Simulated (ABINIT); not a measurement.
# Li3OBr (Pm-3m): RPA correlation energy against the basis, part 2 of 2

How does the RPA correlation energy of Li3OBr (Pm-3m) approach its basis limit?

ABINIT 10.8.3.22 (patched build); LDA and many-body steps on it, plane waves.

So far. Step 2 (Empty states on the mesh, 2×2×2 mesh, 212 bands): On this mesh the gap is 4.253 eV. Step 3 (RPA energy: 2×2×2 mesh, 41 bands, screening to 43.5 eV): Local fields lower ε∞ by 9 %. On a Γ-centred mesh this coarse the value itself is usually too large, while a short band sum pulls it down.

## 5. RPA energy: 2×2×2 mesh, 130 bands, screening to 108.8 eV

Level of this step: RPA screening on LDA, plane waves, norm-conserving pseudopotentials (ABINIT).

Contents of run.abi:

```
acell 3*1.0 Angstrom
rprim 
  3.948643000000 0.000000000000 0.000000000000
  0.000000000000 3.948643000000 0.000000000000
  0.000000000000 0.000000000000 3.948643000000
ntypat 3
znucl 3 35 8
natom 5
typat 1 1 1 2 3
xred 
  0.500000000000 0.000000000000 0.000000000000
  0.000000000000 0.000000000000 0.500000000000
  0.000000000000 0.500000000000 0.000000000000
  0.500000000000 0.500000000000 0.500000000000
  0.000000000000 0.000000000000 0.000000000000
pp_dirpath "pseudos"
pseudos "Li.upf, Br.upf, O.upf"
ecut 36
ngkpt 2 2 2
nshiftk 1
shiftk 0 0 0
kptopt 1
chksymbreak 0
istwfk *1
occopt 1
irdwfk 1
optdriver 3
nband 130
ecuteps 4
inclvkb 2
awtr 1
symchi 1
gwcalctyp 1
nfreqre 0
nfreqim 8
gwrpacorr 1
indata_prefix "in"
outdata_prefix "out"
tmpdata_prefix "tmp"
```

Command:

```
abinit run.abi > log
```

Numbers of over 12 decimals in the logs are rounded to 6 here.

The log of the run:

```text
.Version 10.8.3.22 of ABINIT. v10.8.2 released Aug 2026.

 Symmetries : space group Pm -3 m (#221); Bravais cP (primitive cubic)
[... echo of the input left out ...]
== DATASET  1 ==================================================================
-   mpi_nproc: 1, omp_nthreads: -1 (-1 if OMP is not activated)

--- !DatasetInfo
iteration_state: {dtset: 1, }
dimensions: {natom: 5, nkpt: 4, mband: 130, nsppol: 1, nspinor: 1, nspden: 1, mpw: 4337, }
cutoff_energies: {ecut:  36.0, pawecutdg:  -1.0, }
[...]
[... chi0 elements left out ...]
  [... further frequencies ...]

 For q-point:  0.000010 0.000020 0.000030
  dielectric constant =   4.4687
  dielectric constant without local fields =   5.0224

  Average fulfillment of the sum rule on Im[epsilon] for q-point    1 :     77.23  [%]
[... wings left out ...]
  q-point number  2        q = ( 0.500000, 0.000000, 0.000000) [r.l.u.]
--------------------------------------------------------------------------------
[... chi0 elements left out ...]
  [... further frequencies ...]

  Average fulfillment of the sum rule on Im[epsilon] for q-point    2 :     82.33  [%]

 [... 2 further q-points ...]
```

Elapsed: 21 s, on 1 MPI rank of Arm Neoverse V2, shared host; peak memory 0.28 GiB.

This step gave:

| Item | Value |
| --- | --- |
| ε∞ with local fields, on this mesh, along the program's q direction | 4.469 |
| the same without local fields | 5.022 |
| plasma frequency | 22.20 eV |
| plane waves in the screening matrix | 171 |
| RPA correlation energy | -17.30 eV |

## 6. RPA energy: 2×2×2 mesh, 194 bands, screening to 144.2 eV

run.abi: that of step 5 with these lines changed.

```diff
@@ -27,4 +27,4 @@
 optdriver 3
-nband 130
-ecuteps 4
+nband 194
+ecuteps 5.3
 inclvkb 2
```

Command:

```
abinit run.abi > log
```

The log of the run:

```text
.Version 10.8.3.22 of ABINIT. v10.8.2 released Aug 2026.

 Symmetries : space group Pm -3 m (#221); Bravais cP (primitive cubic)
[... echo of the input left out ...]
== DATASET  1 ==================================================================
-   mpi_nproc: 1, omp_nthreads: -1 (-1 if OMP is not activated)

--- !DatasetInfo
iteration_state: {dtset: 1, }
dimensions: {natom: 5, nkpt: 4, mband: 194, nsppol: 1, nspinor: 1, nspden: 1, mpw: 4337, }
cutoff_energies: {ecut:  36.0, pawecutdg:  -1.0, }
[...]
[... chi0 elements left out ...]
  [... further frequencies ...]

 For q-point:  0.000010 0.000020 0.000030
  dielectric constant =   4.4612
  dielectric constant without local fields =   5.0240

  Average fulfillment of the sum rule on Im[epsilon] for q-point    1 :     84.66  [%]
[... wings left out ...]
  q-point number  2        q = ( 0.500000, 0.000000, 0.000000) [r.l.u.]
--------------------------------------------------------------------------------
[... chi0 elements left out ...]
  [... further frequencies ...]

  Average fulfillment of the sum rule on Im[epsilon] for q-point    2 :     88.49  [%]

 [... 2 further q-points ...]
```

Elapsed: 40 s, on 1 MPI rank; peak memory 0.38 GiB.

Numbers from this step:

```
ε∞ with local fields, on this mesh, along the program's q direction : 4.461
the same without local fields                                       : 5.024
plasma frequency                                                    : 22.20 eV
plane waves in the screening matrix                                 : 251
RPA correlation energy                                              : -19.88 eV
```

## 7. RPA energy: 2×2×2 mesh, 75 bands, screening to 136.1 eV, 2 frequencies

run.abi: that of step 6 with these lines changed.

```diff
@@ -27,4 +27,4 @@
 optdriver 3
-nband 194
-ecuteps 5.3
+nband 75
+ecuteps 5
 inclvkb 2
@@ -34,3 +34,3 @@
 nfreqre 0
-nfreqim 8
+nfreqim 2
 gwrpacorr 1
```

Command:

```
abinit run.abi > log
```

The log of the run:

```text
.Version 10.8.3.22 of ABINIT. v10.8.2 released Aug 2026.

 Symmetries : space group Pm -3 m (#221); Bravais cP (primitive cubic)
[... echo of the input left out ...]
== DATASET  1 ==================================================================
-   mpi_nproc: 1, omp_nthreads: -1 (-1 if OMP is not activated)

--- !DatasetInfo
iteration_state: {dtset: 1, }
dimensions: {natom: 5, nkpt: 4, mband: 75, nsppol: 1, nspinor: 1, nspden: 1, mpw: 4337, }
cutoff_energies: {ecut:  36.0, pawecutdg:  -1.0, }
[...]
[... chi0 elements left out ...]
  [... further frequencies ...]

 For q-point:  0.000010 0.000020 0.000030
  dielectric constant =   4.4535
  dielectric constant without local fields =   5.0159

  Average fulfillment of the sum rule on Im[epsilon] for q-point    1 :     61.81  [%]
[... wings left out ...]
  q-point number  2        q = ( 0.500000, 0.000000, 0.000000) [r.l.u.]
--------------------------------------------------------------------------------
[... chi0 elements left out ...]
  [... further frequencies ...]

  Average fulfillment of the sum rule on Im[epsilon] for q-point    2 :     69.62  [%]

 [... 2 further q-points ...]
```

Elapsed: 10 s, on 1 MPI rank; peak memory 0.2 GiB.

This step gave:

| Quantity | Value |
| --- | --- |
| ε∞ with local fields, on this mesh, along the program's q direction | 4.454 |
| the same without local fields | 5.016 |
| plasma frequency | 22.20 eV |
| plane waves in the screening matrix | 251 |
| RPA correlation energy | -15.56 eV |

## 8. The rungs together

Times are wall times on 1 MPI rank of Arm Neoverse V2, shared host, good to a factor of about two.

```csv
bands,cutoff (eV),plane waves,frequencies,E_c (eV/atom),time
41,43.5,33,8,-1.516,5.1 s
75,70.7,81,8,-2.573,9.4 s
130,108.8,171,8,-3.459,21 s
194,144.2,251,8,-3.976,40 s
75,136.1,251,2,-3.111,10 s
```

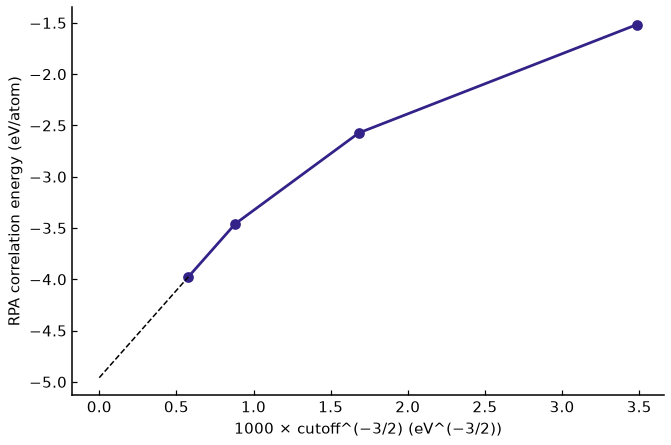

Correlation energy against the cutoff to the power −3/2; dashed, the line to the limit.

## 9. What came out

| Quantity | Value |
| --- | --- |
| 2×2×2 mesh, 41 bands, screening to 43.5 eV | -1.516 eV/atom |
| 2×2×2 mesh, 75 bands, screening to 70.7 eV | -2.573 eV/atom |
| 2×2×2 mesh, 130 bands, screening to 108.8 eV | -3.459 eV/atom |
| 2×2×2 mesh, 194 bands, screening to 144.2 eV | -3.976 eV/atom |
| limit by the two highest rungs | -4.96 eV/atom |

Rows off the diagonal of bands and cutoff are checks and stay out of the ladder. The energy is still falling: −0.517 eV/atom over the last rung. A line in cutoff^(−3/2) puts the limit near -4.96 eV/atom, 25 % beyond the top rung; the pair below gives -4.43, so the estimate is rough. The value holds the valence electrons of these pseudopotentials alone, on one mesh; differences between structures converge far faster than the total.

[Paths, hosts, dates, memory and timing lines, banners, echoed tables and standing remarks are left out of the program output.]

[Logs are printed without paths, hosts, clocks, repeated set-up lines and the standing remarks that a program may print on its own settings, such as how far it seeks lower states.]

[Runs of the session that timed out or met a known fault of the program may be left out.]

[Hosts, paths, dates, database ids (printed as entryN), source tags and the programs' standing remarks are cut or masked in the printed files.]

[G0W0 gaps are taken among the corrected bands and points alone; a level outside them can change the order at an edge.]

[Where the unnamed code stands beside ABINIT at settings called matched, ABINIT's density can come from a denser mesh and the files from another edition; pairs whose starting gaps differed by over 0.03 eV were left out, so agreement reads better than it is.]
